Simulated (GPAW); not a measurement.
## AlAs (F-43m): refractive index against wavelength

The refractive index of AlAs (F-43m) below the direct gap (2.06 eV on the mesh) is read from one computed spectrum, n = √(Re ε).

Cell: a, b, c = 4.003, 4.003, 4.003 Å (primitive vectors), 2 atoms.

Method: GPAW 26.7.0, PBE, RPA, k-mesh 14×14×14, local fields up to 60 eV, Lorentzian half width 0.2 eV.

Launch of the response step: `OMP_NUM_THREADS=1 python df.py`. The run took 3.0 min, its band step included, on 1 thread of Arm Neoverse V1, with other jobs on the host.

| wavelength (nm) | photon energy E (eV) | n |
| --- | --- | --- |
| 3000 | 0.413 | 2.9323 |
| 2000 | 0.620 | 2.9473 |
| 1550 | 0.800 | 2.9658 |
| 1310 | 0.946 | 2.9849 |
| 1064 | 1.165 | 3.0211 |
| 850 | 1.459 | ? |

In the single-oscillator model n² − 1 = E₀E_d/(E₀² − E²), so 1/(n² − 1) = E₀/E_d − E²/(E₀E_d) is linear in E².

Working, on the rows shown:

| x = E² (eV²) | y = 1/(n² − 1) |
| --- | --- |
| 0.170801 | 0.131607 |
| 0.384302 | 0.130097 |
| 0.639837 | 0.128271 |
| 0.895757 | 0.126428 |
| 1.35784 | 0.123046 |

Means: x̄ = 0.68971, ȳ = 0.12789. Σ(x − x̄)(y − ȳ) = -0.006159, Σ(x − x̄)² = 0.8539. Slope = -0.006159 / 0.8539 = -0.007213; intercept = ȳ − slope · x̄ = 0.13287. Turned back into n, the line misses the rows shown by at most 0.00027.

Task: What does the fit predict for the withheld row, and how well does it do?

Result: At x = 2.1276 the line gives y = 0.11752, that is 3.0837. The run gave 3.0869, so the extrapolation is off by 0.0032, 2 % of the range in the table.

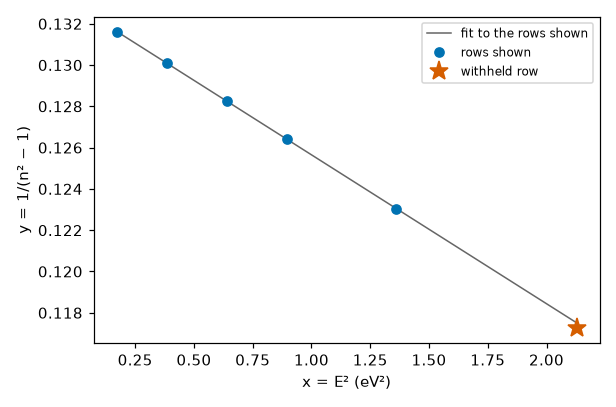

Refitted with all rows, the slope is -0.007339 and the intercept 0.13294. These give E₀ = √(intercept/−slope) = 4.26 eV and E_d = E₀/intercept = 32.0 eV; E₀ is 2.1 times the direct gap. The electronic limit at long wavelengths, without lattice vibrations, is n = √(1 + 1/intercept) = 2.919. Excitons are left out; PBE gaps are as a rule too small. The values come from a sum over the points of one k-mesh and carry its error, which grows as the direct gap shrinks. Spin-orbit coupling is left out.
